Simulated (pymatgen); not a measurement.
# CaCuO₂ with part of its Ca replaced by Ba

CaCuO₂ in the orthorhombic space group Cmmm; a = 6.757 Å, b = 9.368 Å and c = 3.146 Å (computed by DFT). Kinematic patterns for Cu Kα radiation (1.5418 Å), with 5 %, 30 % and 50 % of the Ca atoms replaced at random by Ba. Each pattern is scaled to its strongest line.

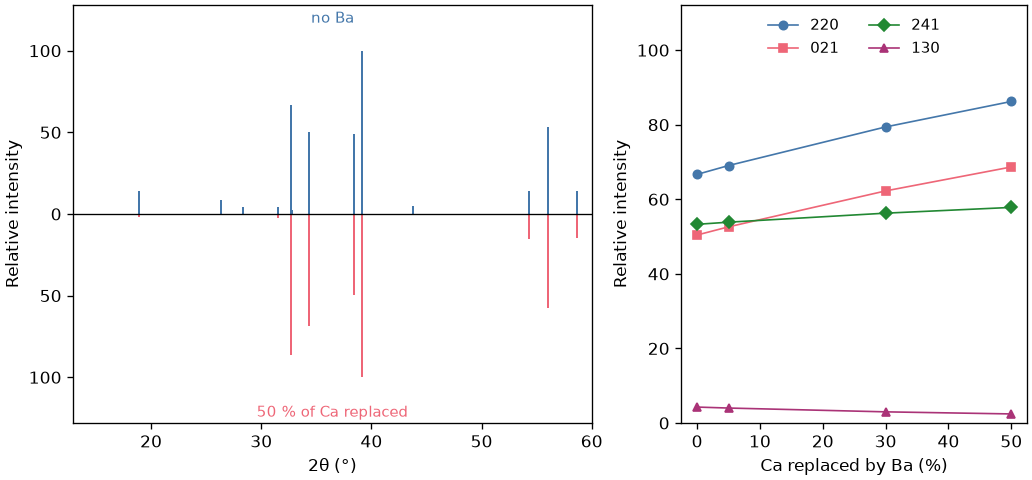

(220) at 32.68° changes most, from 67 % of the strongest line to 86 %. Ba has 56 electrons, Ca 20, so the site scatters X-rays more strongly, and lines in which it adds to or cancels the other atoms grow or fade. The cell was kept fixed, so the lines stay where they are; in a real solid solution the lattice constants would change too and shift them. Whether CaCuO₂ takes this structure at room conditions isn't tested here.

What the underlying runs cost (pymatgen, X-ray powder pattern, CaCuO2): 3 runs, 1.4 s each, on 1 thread of Arm Neoverse V1, shared host.
